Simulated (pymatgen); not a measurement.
# X-ray and neutron powder patterns of NiS₂

NiS₂, monoclinic, space group P2₁/c (No. 14); a = 3.761 Å, b = 5.351 Å, c = 5.446 Å and β = 120.6° (computed by DFT). The two patterns below are simulations from the same structure, for Co Kα radiation (1.7903 Å) and neutrons of 2.41 Å (without magnetic scattering). The axis Q = 4π sin θ/λ doesn’t depend on the wavelength, so lines of the same planes stand at the same place.

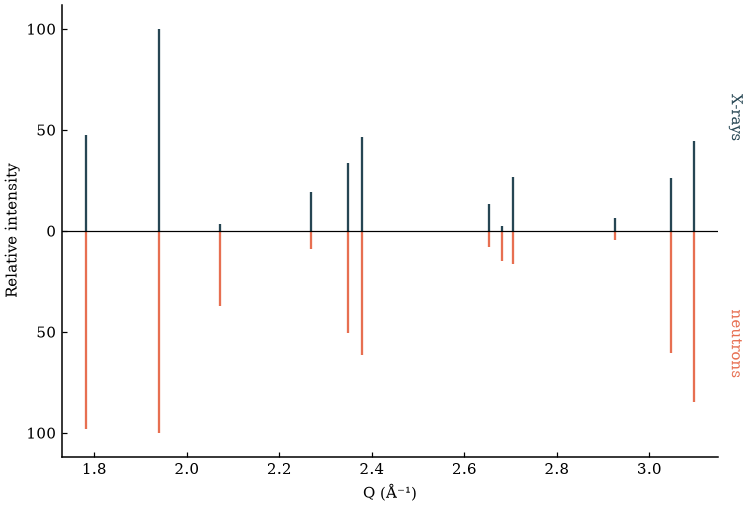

(100), at d = 3.238 Å, is the strongest line with both in the range shown. (011) goes from 47 % with X-rays to 98 % with neutrons. X-rays scatter from electrons, so Ni with 28 of them outweighs S with 16, and the atoms' scattering falls off towards high Q. Neutrons scatter from nuclei, without such a fall-off, and with scattering lengths that have nothing to do with the number of electrons: 10.3 fm for Ni and 2.8 fm for S. The X-ray pattern was computed with the atoms at rest, the neutron pattern with a B factor of 0.3 Å². Both patterns are scaled to their strongest line in the range shown; lines under about 0.5 % are missing. The run says nothing on whether this crystal structure is the stable one.

What the underlying runs cost (pymatgen, NiS2), all on 1 thread of Arm Neoverse V2, shared host:

| run | wall time |
| --- | --- |
| X-ray powder pattern | 1.2 s |
| neutron powder pattern | 1.2 s |
